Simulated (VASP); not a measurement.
**NiTe2 under strain**

How does the pressure of NiTe2 answer to a change of volume? The bands are shown for each cell. All runs use r2SCAN. Left out of this account: 1 further run (fields: a reference on another mesh). The start is a cell from a database of measured crystal structures.

Method: r2SCAN, spin-polarised from a ferromagnetic start (one magnetic atom a cell); plane waves and PAW (Ni, Te), in VASP 6.6.1.

The database entry behind the starting cell is an old determination (1938), so it need not match the best structure at ambient conditions.

**1. Set-up**

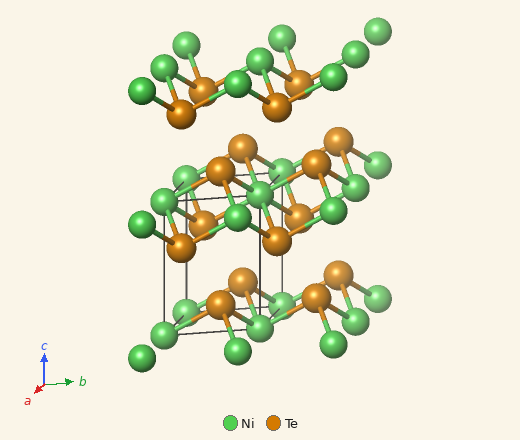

The cell as given, slightly off an axis (nickel green, tellurium orange). 2×2×2 cells are drawn. Bonds to atoms that aren't drawn are left out. Some periodic images of atoms are drawn too.

Coordinates:

```
Ni Te
1.0
     3.86900    0.00000    0.00000
    -1.93450    3.35065    0.00000
     0.00000    0.00000    5.30800
Ni Te
1 2
Direct
  0.00000 0.00000 0.00000
  0.33333 0.66667 0.25000
  0.66667 0.33333 0.75000
```

**2. Bands, cell as listed**

The mesh alone shows little of the dispersion and can miss band extrema, so KPOINTS_OPT adds a path through the symmetry points after the self-consistent cycle. r2SCAN adds the kinetic-energy density, costs more than a GGA and is run with LASPH.

The input, INCAR:

```
SYSTEM = NiTe2
PREC = Accurate
ENCUT = 400
EDIFF = 1E-06
NELM = 100
ISMEAR = -1
SIGMA = 0.05
LREAL = .FALSE.
ALGO = Normal
METAGGA = R2SCAN
LASPH = .TRUE.
NBANDS = 26
ISPIN = 2
MAGMOM = 1 0 0
LMAXMIX = 4
LORBIT = 11
LWAVE = .FALSE.
LCHARG = .FALSE.
KPAR = 4
```

The input, POSCAR:

```
NiTe2
1.0
    3.8690000000      0.0000000000      0.0000000000
   -1.9345000000      3.3506522872      0.0000000000
    0.0000000000      0.0000000000      5.3080000000
Ni Te
1 2
Direct
    0.0000000000      0.0000000000      0.0000000000
    0.3333333333      0.6666666667      0.2500000000
    0.6666666667      0.3333333333      0.7500000000
```

The input, KPOINTS:

```
Automatic mesh
0
Gamma
9 9 6
0 0 0
```

The input, KPOINTS_OPT:

```
Line mode
16
Line-mode
Reciprocal
  0.00000000   0.00000000   0.00000000 GAMMA
  0.50000000   0.00000000   0.00000000 M

  0.50000000   0.00000000   0.00000000 M
  0.33333333   0.33333333   0.00000000 K

  0.33333333   0.33333333   0.00000000 K
  0.00000000   0.00000000   0.00000000 GAMMA

  0.00000000   0.00000000   0.00000000 GAMMA
  0.00000000   0.00000000   0.50000000 A

  0.00000000   0.00000000   0.50000000 A
  0.50000000   0.00000000   0.50000000 L

  0.50000000   0.00000000   0.50000000 L
  0.33333333   0.33333333   0.50000000 H

  0.33333333   0.33333333   0.50000000 H
  0.00000000   0.00000000   0.50000000 A

  0.50000000   0.00000000   0.50000000 L
  0.50000000   0.00000000   0.00000000 M

  0.33333333   0.33333333   0.00000000 K
  0.33333333   0.33333333   0.50000000 H
```

Potentials, in the order of the species: Ni and Te (PBE family, release 64).

On the command line:

```bash
> mpirun -np 4 vasp_std
```

The log of the run:

```text
[banner, memory and clock lines left out]
running    4 mpi-ranks, on    1 nodes
 distrk:  each k-point on    1 cores,    4 groups
 distr:  one band on    1 cores,    1 groups

 POSCAR found type information on POSCAR NiTe
 POSCAR found :  2 types and       3 ions
|                                                                             |
|               ----> ADVICE to this user running VASP <----                  |
|                                                                             |
|     You enforced a specific xc type in the INCAR file but a different       |
|     [... a line on the potential file left out ...]
|     I HOPE YOU KNOW WHAT YOU ARE DOING!                                     |
|                                                                             |

 LDA part: xc-table for (None), standard interpolation
 POSCAR, INCAR and KPOINTS ok, starting setup
 FFT: planning ... GRIDC
 FFT: planning ... GRID_SOFT
 FFT: planning ... GRID
 WAVECAR not read
 entering main loop
       N       E                     dE             d eps       ncg     rms          rms(c)
DAV:   1     0.541336388387E+02    0.54134E+02   -0.71344E+03  6472   0.632E+02
DAV:   2    -0.593790536718E+02   -0.11351E+03   -0.10496E+03  7176   0.167E+02
DAV:   3    -0.673457669996E+02   -0.79667E+01   -0.78371E+01  8006   0.490E+01
DAV:   4    -0.675063349432E+02   -0.16057E+00   -0.16041E+00  7786   0.700E+00
DAV:   5    -0.675113639574E+02   -0.50290E-02   -0.50285E-02  8380   0.130E+00    0.140E+01
DAV:   6    -0.688077636836E+02   -0.12964E+01   -0.29979E+01  7790   0.815E+01    0.228E+01
DAV:   7    -0.636251431513E+02    0.51826E+01   -0.53650E+00  8230   0.448E+01    0.651E+00
DAV:   8    -0.635706928758E+02    0.54450E-01   -0.21476E+00  8212   0.215E+01    0.485E+00
DAV:   9    -0.634574771084E+02    0.11322E+00   -0.44868E-01  8380   0.812E+00    0.129E+00
DAV:  10    -0.634627305701E+02   -0.52535E-02   -0.39578E-02  9862   0.182E+00    0.626E-01
DAV:  11    -0.634639618392E+02   -0.12313E-02   -0.36567E-03  8570   0.342E-01    0.369E-01
DAV:  12    -0.634637582836E+02    0.20356E-03   -0.29459E-04  8122   0.165E-01    0.203E-01
DAV:  13    -0.634635355347E+02    0.22275E-03   -0.23059E-04  8100   0.215E-01    0.934E-02
DAV:  14    -0.634634940594E+02    0.41475E-04   -0.15937E-04  9004   0.155E-01    0.241E-02
DAV:  15    -0.634635088236E+02   -0.14764E-04   -0.50172E-05  9776   0.548E-02    0.207E-02
DAV:  16    -0.634635157390E+02   -0.69154E-05   -0.15476E-05  7456   0.380E-02    0.164E-02
DAV:  17    -0.634635244168E+02   -0.86778E-05   -0.89819E-05  7456   0.971E-02    0.876E-03
DAV:  18    -0.634635285400E+02   -0.41233E-05   -0.36822E-05  9754   0.532E-02    0.637E-03
DAV:  19    -0.634635299122E+02   -0.13721E-05   -0.34848E-06  6408   0.119E-02    0.585E-03
DAV:  20    -0.634635302114E+02   -0.29926E-06   -0.14429E-06  3464   0.122E-02
   1 F= -.63463530E+02 E0= -.63456422E+02  d E =-.142165E-01  mag=    -0.0006
 Start KPOINTS_OPT (optional k-point list driver)
k-point batch [1-62\144]
       N       E                     dE             ncg
DAV:   1     0.123555416380E+05   -0.93419E+04     6472
DAV:   2     0.525517388964E+04   -0.71004E+04     7142
DAV:   3     0.474075413091E+04   -0.51442E+03     7958
DAV:   4     0.473025832397E+04   -0.10496E+02     7886
DAV:   5     0.472992478644E+04   -0.33354E+00     8322
DAV:   6     0.472990856014E+04   -0.16226E-01     8730
DAV:   7     0.472990801093E+04   -0.54921E-03     8764
DAV:   8     0.472990800042E+04   -0.10513E-04     6186
DAV:   9     0.472990800013E+04   -0.28380E-06     5300
[...]
k-point batch [125-144\144]
       N       E                     dE             ncg
DAV:   1     0.289149973718E+05   -0.97265E+04     2088
DAV:   2     0.266627272753E+05   -0.22523E+04     2402
DAV:   3     0.265086072950E+05   -0.15412E+03     2512
DAV:   4     0.265054476897E+05   -0.31596E+01     2658
DAV:   5     0.265053487376E+05   -0.98952E-01     2734
DAV:   6     0.265053442578E+05   -0.44798E-02     2860
DAV:   7     0.265053440730E+05   -0.18479E-03     2854
DAV:   8     0.265053440658E+05   -0.71808E-05     2240
DAV:   9     0.265053440657E+05   -0.12043E-06     1994
```

Elapsed: 9.4 min, on 4 MPI ranks of AMD EPYC 7R43, shared host; peak memory 1.3 GiB; 36 min of CPU time.

The logs omit lines about the potential files and the build; timing stands in the text.

Parts of OUTCAR (step 2):

```text
ion  position               nearest neighbor table
   1  0.000  0.000  0.000-   2 2.60   3 2.60   2 2.60   3 2.60   3 2.60   2 2.60
   2  0.333  0.667  0.250-   1 2.60   1 2.60   1 2.60   3 3.47   3 3.47   3 3.47   3 3.47   3 3.47
                             3 3.47
   3  0.667  0.333  0.750-   1 2.60   1 2.60   1 2.60   2 3.47   2 3.47   2 3.47   2 3.47   2 3.47
                             2 3.47

  LATTYP: Found a hexagonal cell.
 ALAT       =     3.8690000000
 C/A-ratio  =     1.3719307315

 Subroutine GETGRP returns: Found 12 space group operations
 (whereof 12 operations were pure point group operations)

The static configuration has the point symmetry D_3d.

 Found     62 irreducible k-points:

   k-points           NKPTS =     62   k-points in BZ     NKDIM =     62   number of bands    NBANDS=     26

   dimension x,y,z NGX =    28 NGY =   28 NGZ =   36
   dimension x,y,z NGXF=    56 NGYF=   56 NGZF=   72

   ENCUT  =  400.0 eV  29.40 Ry    5.42 a.u.   6.31  6.31  8.66*2*pi/ulx,y,z

   NELECT =      22.0000    total number of electrons

 k-points in reciprocal lattice and weights: Automatic mesh
   0.00000000  0.00000000  0.00000000       0.002
   0.11111111 -0.00000000  0.00000000       0.012
   0.22222222 -0.00000000  0.00000000       0.012
   0.33333333  0.00000000  0.00000000       0.012
   0.44444444 -0.00000000  0.00000000       0.012
   0.11111111  0.11111111  0.00000000       0.012
   0.22222222  0.11111111  0.00000000       0.025
   0.33333333  0.11111111  0.00000000       0.025
   0.44444444  0.11111111  0.00000000       0.012
[...]
0.33333333  0.22222222  0.50000000       0.025
   0.33333333  0.33333333  0.50000000       0.004

 average (electrostatic) potential at core
       1 -89.0334       2 -91.9247       3 -91.9247

 E-fermi :   7.9364

 spin component 1
 k-point     1 :       0.0000    0.0000    0.0000
  band No.  band energies     occupation
    ...
      4       4.1653      1.00000
      5       4.1654      1.00000
      6       5.5679      1.00000
      7       5.5679      1.00000
      8       6.0034      1.00000
      9       8.1306      0.02014
     10       8.1306      0.02014
     11       8.8022      0.00000
     12       8.8023      0.00000
     13      10.2738      0.00000
    ...

 k-point     2 :       0.1111   -0.0000    0.0000
  band No.  band energies     occupation
    ...
      6       5.4807      1.00000
      7       5.5127      1.00000
      8       5.9399      1.00000
      9       7.0350      1.00000
     10       7.5056      0.99982
     11       8.5197      0.00001
     12       9.2850      0.00000
     13      10.1268      0.00000
     14      12.7800      0.00000
     15      13.8866      0.00000
    ...

 k-point     3 :       0.2222   -0.0000    0.0000
  band No.  band energies     occupation
    ...
      7       5.3668      1.00000
      8       5.7104      1.00000
      9       6.1950      1.00000
     10       6.7007      1.00000
     11       7.5561      0.99950
     12       9.5584      0.00000
     13       9.6986      0.00000
     14      12.4079      0.00000
     15      14.8751      0.00000
     16      15.0772      0.00000
    ...

 k-point     4 :       0.3333    0.0000    0.0000
  band No.  band energies     occupation
    ...
      7       5.1678      1.00000
      8       5.4638      1.00000
      9       5.9815      1.00000
     10       6.0736      1.00000
     11       6.5850      1.00000
     12       8.6480      0.00000
     13       9.8631      0.00000
     14      11.7699      0.00000
     15      14.4844      0.00000
     16      14.6128      0.00000
    ...

 k-point     5 :       0.4444   -0.0000    0.0000
  band No.  band energies     occupation
    ...
      7       4.8905      1.00000
      8       4.9349      1.00000
      9       5.7354      1.00000
     10       5.7973      1.00000
     11       6.0652      1.00000
     12       7.9770      0.30764
     13       9.9067      0.00000
     14      11.4867      0.00000
     15      14.1699      0.00000
     16      14.2192      0.00000
    ...

 k-point     6 :       0.1111    0.1111    0.0000
  band No.  band energies     occupation
    ...
      6       5.1239      1.00000
      7       5.3766      1.00000
      8       5.7836      1.00000
      9       6.3663      1.00000
     10       6.5488      1.00000
     11       8.6325      0.00000
     12       8.9130      0.00000
     13       9.8555      0.00000
     14      13.2735      0.00000
     15      13.5519      0.00000
    ...

  Total       -0.3066511     -0.3066511     -0.4616046      0.0000000      0.0000000      0.0000000
  in kB       -7.1399645     -7.1399645    -10.7478526      0.0000000      0.0000000      0.0000000
  external PRESSURE =      -8.3425939 kB  Pullay stress =       0.0000000 kB

  energy-cutoff  :      400.00
  volume of cell :       68.81
      direct lattice vectors                 reciprocal lattice vectors
     3.869000000  0.000000000  0.000000000     0.258464720  0.149224675  0.000000000
    -1.934500000  3.350652287  0.000000000     0.000000000  0.298449351  0.000000000
     0.000000000  0.000000000  5.308000000     0.000000000  0.000000000  0.188394876

 POSITION                                       TOTAL-FORCE (eV/Angst)
 -----------------------------------------------------------------------------------
      0.00000      0.00000      0.00000        -0.000000      0.000000      0.000000
     -0.00000      2.23377      1.32700         0.000000      0.000000     -0.287020
      1.93450      1.11688      3.98100         0.000000     -0.000000      0.287020
 -----------------------------------------------------------------------------------
    total drift:                               -0.000000     -0.000000     -0.000000

  FREE ENERGIE OF THE ION-ELECTRON SYSTEM (eV)
  ---------------------------------------------------
  free  energy   TOTEN  =       -63.4635302114 eV

  energy  without entropy=      -63.4493136821  energy(sigma->0) =      -63.45642195

 total charge
# of ion       s       p       d       tot
------------------------------------------
    1        0.439   0.506   8.379   9.324
    2        1.406   1.902   0.060   3.368
    3        1.406   1.902   0.060   3.368
--------------------------------------------------
tot          3.252   4.309   8.498  16.059

 magnetization (x)
# of ion       s       p       d       tot
------------------------------------------
    1       -0.000  -0.000   0.002   0.001
    2        0.000  -0.000  -0.000  -0.000
    3        0.000  -0.000  -0.000  -0.000
--------------------------------------------------
tot          0.000  -0.000   0.002   0.001

[... 6 further parts left out ...]
```

The moments of the start collapse, so the state is non-magnetic; other starts or orders were not tried. The k-mesh is coarse for a metal. Spin-orbit coupling is off here; with elements this heavy it splits and shifts levels by tenths of an eV or more. The PAW data sets were made with PBE, which is usual practice but a small mismatch for other functionals.

Numbers from this step:

* SCF cycles: 20
* electrons: 22
* bands: 26
* irreducible k-points: 62
* symmetry operations: 12
* free energy (TOTEN): -63.4635 eV
* energy at zero smearing: -63.4564 eV
* Fermi energy: 7.936 eV
* pressure: -0.8343 GPa
* moment of the cell, from the last line of the log: 0 μB
* metallic: yes

Spin moment in the PAW sphere by atom:

| atom | spin moment in the PAW sphere (μB) |
| --- | --- |
| Ni1 | 0.0010 |
| Te2 | 0.0000 |
| Te3 | 0.0000 |

Both spin channels agree. Electronic bands along the path, in eV, zero at the Fermi level; # counts the bands kept:

| point | #6 | #7 | #8 | #9 | #10 | #11 | #12 | #13 |
| --- | --- | --- | --- | --- | --- | --- | --- | --- |
| Γ | -1.93 | 0.19 | 0.19 | 0.87 | 0.87 | 2.34 | 4.05 | 5.98 |
| M | -3.09 | -2.24 | -2.19 | -1.92 | -0.05 | 1.98 | 3.52 | 6.20 |
| K | -2.32 | -2.23 | -1.66 | -1.66 | -0.41 | -0.41 | 3.33 | 7.78 |
| Γ | -1.93 | 0.19 | 0.19 | 0.87 | 0.87 | 2.34 | 4.05 | 5.98 |
| A | -1.87 | -0.89 | -0.39 | -0.39 | 1.62 | 1.62 | 5.06 | 5.64 |
| L | -2.22 | -2.21 | -2.17 | -0.49 | 0.37 | 1.12 | 4.62 | 5.32 |
| H | -2.59 | -2.27 | -1.99 | -1.99 | 2.09 | 2.09 | 7.17 | 7.17 |
| A | -1.87 | -0.89 | -0.39 | -0.39 | 1.62 | 1.62 | 5.06 | 5.64 |
| jump to L | -2.22 | -2.21 | -2.17 | -0.49 | 0.37 | 1.12 | 4.62 | 5.32 |
| M | -3.09 | -2.24 | -2.19 | -1.92 | -0.05 | 1.98 | 3.52 | 6.20 |
| jump to K | -2.32 | -2.23 | -1.66 | -1.66 | -0.41 | -0.41 | 3.33 | 7.78 |
| H | -2.59 | -2.27 | -1.99 | -1.99 | 2.09 | 2.09 | 7.17 | 7.17 |

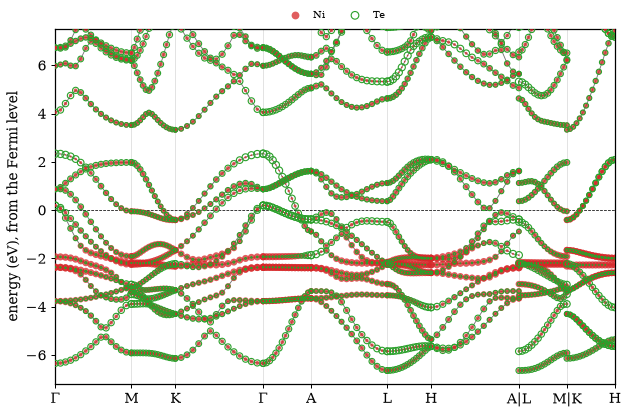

Electronic bands along the path; dots are coloured as in the legend, and their area grows with the weight.

Force by atom:

| atom | x (eV/Å) | y (eV/Å) | z (eV/Å) | size |
| --- | --- | --- | --- | --- |
| Ni1 | 0.000 | 0.000 | 0.000 | 0.000 |
| Te2 | 0.000 | 0.000 | -0.287 | 0.287 |
| Te3 | 0.000 | 0.000 | 0.287 | 0.287 |

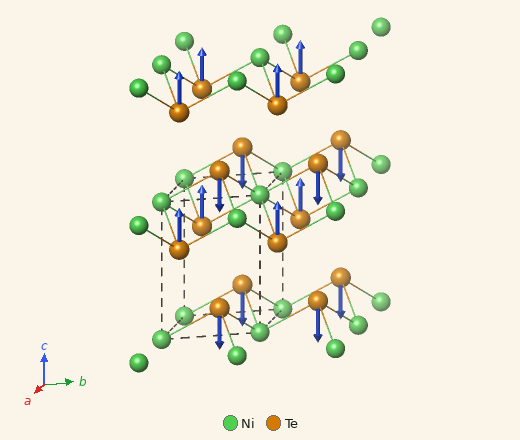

Force as arrows, the longest 0.287 eV/Å. Bonds to atoms that aren't drawn are left out. 2×2×2 cells are drawn. Some periodic images of atoms are drawn too.

There is no gap at this level.

(Part 1 of 5 ends here.)

[Lines on the potential files, build, host, timing and source positions are cut from VASP's logs without a mark.]

[Logs are printed without paths, hosts, clocks, repeated set-up lines and the standing remarks that a program may print on its own settings, such as how far it seeks lower states.]

[Hosts, paths, dates, database ids (printed as entryN), source tags and the programs' standing remarks are cut or masked in the printed files.]

[A measured line is paired with the nearest computed mode of its activity, which favours agreement.]

[In band tables of VASP the shares of atoms and orbitals are scaled to a sum of 1 inside the atoms' spheres.]
